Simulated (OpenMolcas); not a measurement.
**A workflow on PH3 (phosphine)**

Aim: a single-point energy (HF/ANO-RCC-VDZP), then a single-point energy (CASSCF(2,2)/ANO-RCC-VDZP), then a single-point energy (CASPT2(2,2)/ANO-RCC-VDZP) of PH3 (phosphine). 

The results are computed with OpenMolcas 26.06.

**Experimental background.**

NIST CCCBDB quotes, for the gas: dipole moment 0.58 D.

How close the calculation comes is told below.

### 1 The molecule

PH3 has 4 atoms, charge 0, and is taken as a singlet. SMILES: `P`. The coordinates come from a PBE0-D4/def2-TZVP relaxation.

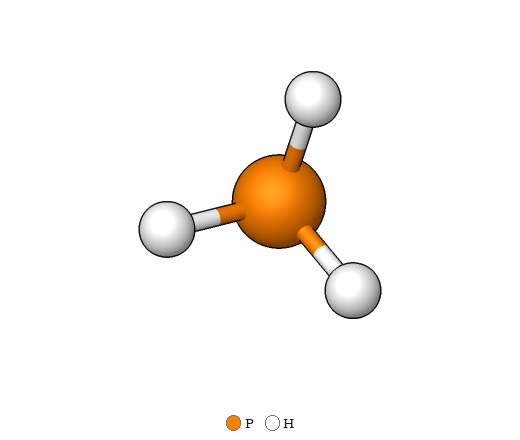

Viewed from a chosen angle; phosphorus orange, hydrogen white.

### 2 A single-point energy at HF/ANO-RCC-VDZP (DKH2) (run 1)

Contents of step1.inp:

```
&GATEWAY
 Coord
 4
 angstrom
 P        0.346000      -0.326500      -0.332800
 H        0.630900      -0.034000       1.027000
 H       -1.005500      -0.663000      -0.057200
 H        0.028700       1.023500      -0.636900
 Basis = ANO-RCC-VDZP
 Group = NoSym

&SEWARD

&SCF
 PrOrbitals = 0
```

Started as:

```bash
export MOLCAS_MEM=1860
pymolcas step1.inp > step1.log
```

Standard output:

```text
--- Start Module: gateway ---
[...]
--- Stop Module: gateway /rc=_RC_ALL_IS_WELL_ ---
--- Start Module: seward ---
[...]
      Basis functions           33
--- Stop Module: seward /rc=_RC_ALL_IS_WELL_ ---
[...]
--- Start Module: scf ---
[...]
       Convergence after   9 Iterations
[...]
::    Total SCF energy                               -343.3030448555
[...]
      Total spin, S                                     0.0000000000
[...]
      Total electronic charge=   18.000000
      Total            charge=   -0.000000
[...]
      Dipole Moment (debye):
      Origin of the operator (angstrom)=    0.3050   -0.2878   -0.2933
                   X= -3.8470E-01               Y=  3.6314E-01               Z=  3.6988E-01           Total=  6.4551E-01
      Quadrupole Moment (debye*angstrom):
[...]
--- Stop Module: scf /rc=_RC_ALL_IS_WELL_ ---
[...]
```

It took 2.2 s on 1 thread of Arm Neoverse V1, shared host; peak memory 0.38 GiB.

### 3 The energy at CASSCF(2,2)/ANO-RCC-VDZP (DKH2) (run 2)

Contents of step2.inp:

```
&GATEWAY
COORD
4
angstrom
P        0.346000      -0.326500      -0.332800
H        0.630900      -0.034000       1.027000
H       -1.005500      -0.663000      -0.057200
H        0.028700       1.023500      -0.636900
BASIS
ANO-RCC-VDZP
GROUP
NoSym
&SEWARD
&RASSCF
FILEORB
$CurrDir/step1.ScfOrb
SPIN
1
NACTEL
2 0 0
INACTIVE
8
RAS2
2
ORBLISTING
Nothing
ORBAPPEAR
Compact
```

Started as:

```bash
export MOLCAS_MEM=1860
pymolcas step2.inp > step2.log
```

Standard output:

```text
--- Start Module: gateway ---
[...]
--- Stop Module: gateway /rc=_RC_ALL_IS_WELL_ ---
--- Start Module: seward ---
[...]
      Basis functions           33
--- Stop Module: seward /rc=_RC_ALL_IS_WELL_ ---
[...]
--- Start Module: rasscf ---
[...]
      Number of active orbitals                  2
[...]
      Spin quantum number                      0.0
[...]
      Active orbitals                            2
[...]
      Number of CSFs                             3
[...]
      Number of root(s) required                 1
[...]
      Convergence after 15 iterations
[...]
      printout of CI-coefficients larger than  0.05 for root  1
      energy=    -343.309957
      conf/sym  11     Coeff  Weight
             1  20   0.99696 0.99394
             3  02  -0.07785 0.00606
      Natural orbitals and occupation numbers for root  1
      sym 1:   1.987878   0.012122
      ************************************************************************************************************************
      *                                                    Final results                                                     *
[...]
::    RASSCF root number  1 Total energy:   -343.30995652
[...]
      Total electronic charge=   18.000000
      Total            charge=   -0.000000
[...]
      Dipole Moment (debye):
      Origin of the operator (angstrom)=    0.3050   -0.2878   -0.2933
                   X= -3.5602E-01               Y=  3.3614E-01               Z=  3.4219E-01           Total=  5.9736E-01
      Quadrupole Moment (debye*angstrom):
[...]
--- Stop Module: rasscf /rc=_RC_ALL_IS_WELL_ ---
[...]
```

It took 2.6 s on 1 thread of Arm Neoverse V1, shared host; peak memory 0.38 GiB.

### 4 A single-point energy at CASPT2(2,2)/ANO-RCC-VDZP (DKH2, ipea shift 0.25 Eh, pt2 variant SS) (run 3)

Contents of step3.input:

```
* H3P CASPT2
>>> EXPORT MOLCAS_PRINT=2

&GATEWAY
  COORD
  4
  angstrom
  P        0.346000      -0.326500      -0.332800
  H        0.630900      -0.034000       1.027000
  H       -1.005500      -0.663000      -0.057200
  H        0.028700       1.023500      -0.636900
  BASIS=ANO-RCC-VDZP
  GROUP=NoSym

&SEWARD

&RASSCF
  FILEORB=$CurrDir/step2.RasOrb
  SPIN=1
  NACTEL=2 0 0
  INACTIVE=8
  RAS2=2
  ORBLISTING=Nothing
  ORBAPPEAR=Compact

&CASPT2
  IMAGINARY=0.2
```

Started as:

```bash
export MOLCAS_MEM=1860
pymolcas step3.input > step3.log
```

Standard output:

```text
--- Start Module: gateway ---
[...]
--- Stop Module: gateway /rc=_RC_ALL_IS_WELL_ ---
[...]
      Basis functions           33
[...]
--- Start Module: rasscf ---
[...]
      Number of active orbitals                  2
[...]
      Spin quantum number                      0.0
[...]
      Active orbitals                            2
[...]
      Number of CSFs                             3
[...]
      Number of root(s) required                 1
[...]
      Convergence after  4 iterations
[...]
      printout of CI-coefficients larger than  0.05 for root  1
      energy=    -343.309957
      conf/sym  11     Coeff  Weight
             1  20   0.99696 0.99394
             3  02  -0.07785 0.00606
      Natural orbitals and occupation numbers for root  1
      sym 1:   1.987878   0.012122
      ************************************************************************************************************************
      *                                                    Final results                                                     *
[...]
::    RASSCF root number  1 Total energy:   -343.30995654
[...]
      Total electronic charge=   18.000000
      Total            charge=   -0.000000
[...]
      Dipole Moment (debye):
      Origin of the operator (angstrom)=    0.3050   -0.2878   -0.2933
                   X= -3.5606E-01               Y=  3.3623E-01               Z=  3.4214E-01           Total=  5.9740E-01
      Quadrupole Moment (debye*angstrom):
[...]
--- Stop Module: rasscf /rc=_RC_ALL_IS_WELL_ ---
--- Start Module: caspt2 ---
[...]
      E2 (Variational):          -0.1253338710
      Total energy:            -343.4352904119
[...]
      Reference weight:           0.94503
[...]
::    CASPT2 Root  1     Total energy:   -343.43529041
[...]
--- Stop Module: caspt2 /rc=_RC_ALL_IS_WELL_ ---
[...]
```

Run time: 2.4 s. Hardware: 1 thread of Arm Neoverse V1, shared host; peak memory 0.38 GiB.

### 5 Summary of results

| quantity | value |
| --- | --- |
| run 1, HF/ANO-RCC-VDZP: total energy | -343.30304 Eh |
| run 1, HF/ANO-RCC-VDZP: dipole moment | 0.65 D |
| run 1, HF/ANO-RCC-VDZP: HOMO energy | -10.57 eV |
| run 1, HF/ANO-RCC-VDZP: LUMO energy | 2.02 eV |
| run 1, HF/ANO-RCC-VDZP: HOMO–LUMO gap | 12.59 eV |
| run 2, CASSCF(2,2)/ANO-RCC-VDZP: total energy | -343.30996 Eh |
| run 2, CASSCF(2,2)/ANO-RCC-VDZP: dipole moment (CASSCF density) | 0.60 D |
| run 3, CASPT2(2,2)/ANO-RCC-VDZP: total energy | -343.43529 Eh |
| run 3, CASPT2(2,2)/ANO-RCC-VDZP: dipole moment (CASSCF density) | 0.60 D |

What this shows: Mulliken charges (run 1, HF/ANO-RCC-VDZP) run from -0.05 on H2 to +0.16 on P1; they depend strongly on the basis. At HF/ANO-RCC-VDZP: Experiment gives 0.58 D for the dipole moment (NIST CCCBDB), so the computed value is 0.07 D (11 %) too high. Mulliken charges (run 2, CASSCF(2,2)/ANO-RCC-VDZP) run from -0.05 on H2 to +0.15 on P1; they depend strongly on the basis. Mulliken charges (run 3, CASPT2(2,2)/ANO-RCC-VDZP) of the CASSCF density run from -0.05 on H2 to +0.15 on P1; they depend strongly on the basis.
